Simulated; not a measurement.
**Si: density, localisation and related maps**

```xyz
8
Lattice="5.4336 0.0000 0.0000 0.0000 5.4336 0.0000 0.0000 0.0000 5.4336" Properties=species:S:1:pos:R:3 pbc="T T T"
Si    1.3584    1.3584    1.3584
Si    4.0752    4.0752    1.3584
Si    4.0752    1.3584    4.0752
Si    1.3584    4.0752    4.0752
Si    0.0000    0.0000    0.0000
Si    2.7168    2.7168    0.0000
Si    2.7168    0.0000    2.7168
Si    0.0000    2.7168    2.7168
```

Space group Fd-3m.

All numbers below come from DFT PBEsol, scalar-relativistic, plane waves, PAW.

In a PAW calculation such maps are meaningful between the atoms, not at the nuclei.

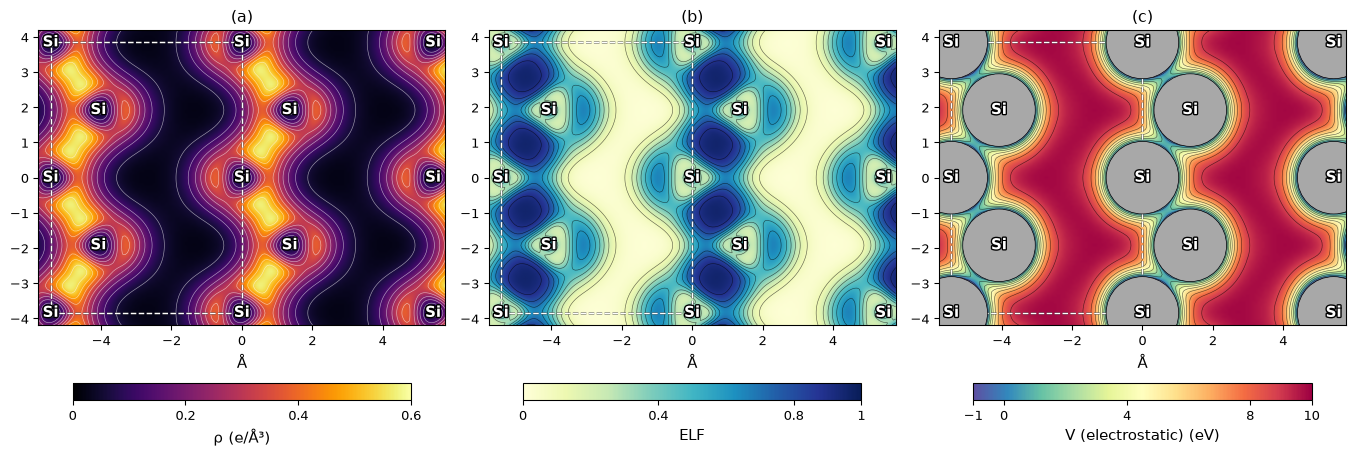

Figure 1. (a) valence pseudo-density; (b) ELF; (c) electrostatic potential energy of an electron on the (101) plane of the conventional cell. Grey discs cover the atomic cores in the potential map.

Q: Interpret the plot.

A: The plane passes through Si nuclei.
Si–Si (2.35 Å): ρ at the midpoint is about 0.56 e/Å³; the ELF peaks at about 0.95 between the atoms; a covalent bond.
Between the atoms the lowest density in this plane is 0.02 e/Å³.
Outside the cores the potential energy rises away from the atoms and is highest about 2.4 Å from the nearest atoms; its zero is arbitrary.

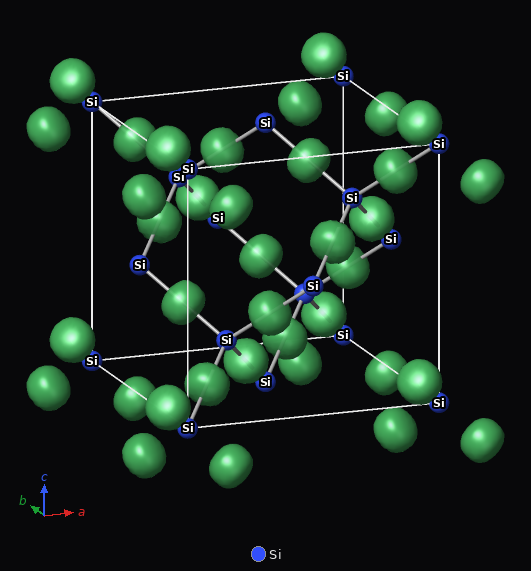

Figure 2. Isosurface of the electron localisation function at 0.9 (green), seen slightly off an axis. Only the valence region is drawn (cores and ρ < 0.01 e/Å³ removed). Sticks mark near contacts.

Q: Describe the localisation domains.

A: The ELF exceeds this value in 16 regions between bonded Si–Si atoms (shared pairs), counted in one cell of 8 atoms. Regions shared between cells count once.

Q: Metal or insulator at this level of theory?

A: It is gapped, with a Kohn–Sham gap of 0.46 eV on the k-point mesh, an upper bound to the gap of this method.

Time and hardware: the PBEsol cell relaxation behind this (2 atoms in its input) needed 0.96 s on 8 threads of Intel Xeon 6975P-C (Granite Rapids), with a peak memory of 0.41 GiB. The command was `dft run input.yaml --threads 8 --pin off --max-ram 26624MiB --backend cpu --events-out ev --progress --plain --runs-dir out`. The host was shared, so the time is rough. The program was a development build.
